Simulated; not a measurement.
# Relaxation around an Al interstitial in AlBO₃

An Al interstitial in AlBO₃, a crystal with space group R3̄c: charge state +2, in a supercell of 81 atoms whose total spin moment was set to 1 μB. The atoms were relaxed with PBEsol.

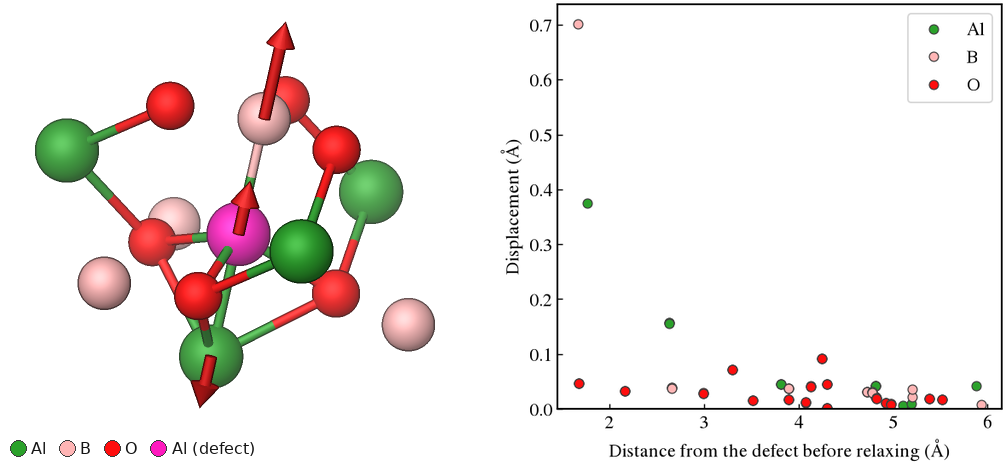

Left: the surroundings of the defect before relaxing, with arrows 2 times as long as the displacements. Right: how far each other atom moves.

The nearest neighbours of the Al atom are one B, three O and one Al. Their distance from it grows from 1.69 to 1.99 Å on average. Three O from farther out come as near as that, 1.88 Å away. Al itself leaves the site's centre by 0.39 Å. The largest displacement of another atom is 0.70 Å; beyond 4.5 Å, half the shortest distance between a defect and its periodic image, no atom moves by more than 0.05 Å.

The run (relaxation of atoms, PBEsol, spin-polarised, Al17B16O48, 81 atoms, charge +2, k-mesh 1×1×1, cutoff 420 eV) took 2.6 min on 4 threads of Arm Neoverse V1, shared host.
